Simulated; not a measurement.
# Majority and minority states of MnBr₂

MnBr₂ in the trigonal space group R3̄m, with a = 3.875 Å and c = 19.810 Å. An r²SCAN calculation by the program (a plane-wave cutoff of 500 eV and 8 × 8 × 8 k-points); the density of states was taken on 12 × 12 × 12 k-points. Moments: Mn 4.5 μB, on a single atom of the cell. Other orders can lie lower.

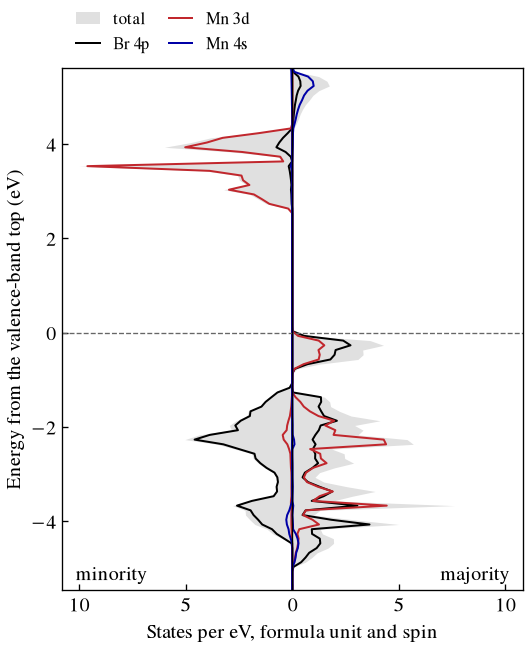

The net spin moment, the surplus of filled majority states, is 5.00 μB per formula unit. The gap is 2.6 eV wide, both spins counted. Averaged over filled and empty states, the Mn 3d states of the two spins are centred at −2.5 and 3.2 eV, an exchange splitting of 5.7 eV.

r²SCAN as a rule gives too small a gap. The run says nothing on whether this crystal structure is the stable one.

Run time: 21 s on 4 threads of Intel Xeon Platinum 8488C (Sapphire Rapids), shared host (SCF, fields at the nuclei and DOS, r2SCAN, spin-polarised, MnBr2, 3 atoms, k-mesh 8×8×8, cutoff 500 eV, dense mesh 12×12×12).
